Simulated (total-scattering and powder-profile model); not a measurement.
# How small crystallites broaden the lines of LiAsF₆

LiAsF₆ in the trigonal space group R3̄, a = 4.886 Å and c = 12.972 Å (computed by DFT). The lines were simulated for Cu Kα₁ and Kα₂ radiation with everything equal but the crystallites: large ones, ones of 50 nm and 5 nm, and ones with a microstrain of 0.4 %. The left panel shows the shape that the simulation gives one line, without its neighbours; the right one shows the widths of all lines. All widths are those of the Kα₁ line alone; the Kα₂ line beside it widens the peak that is measured.

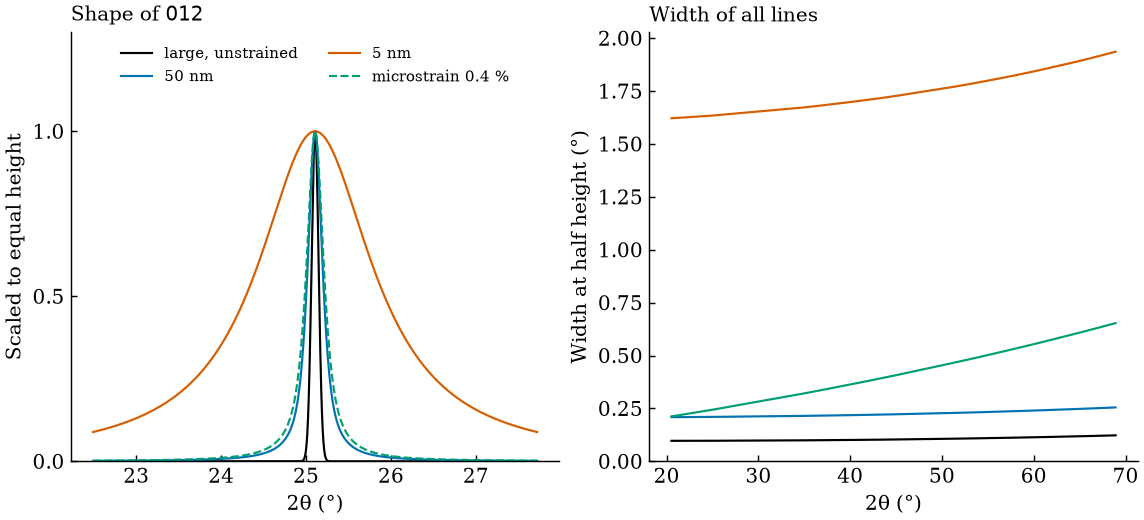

(012) at 25.1° is 0.097° wide for large, unstrained crystallites, which is the instrument's share, and 1.635° for crystallites of 5 nm. Scherrer's formula D = 0.9λ/(β cos θ), with the difference of 1.537° as β, gives 5.3 nm, close to the 5 nm put in. Microstrain, a spread of the lattice constants, broadens lines by 4ε tan θ and so acts most at high angles (0.212° to 0.653° wide over this range at 0.4 %), while the size broadens them by 1/cos θ, nearly evenly at low angles. That difference tells the two apart. The run says nothing on whether this crystal structure is the stable one.
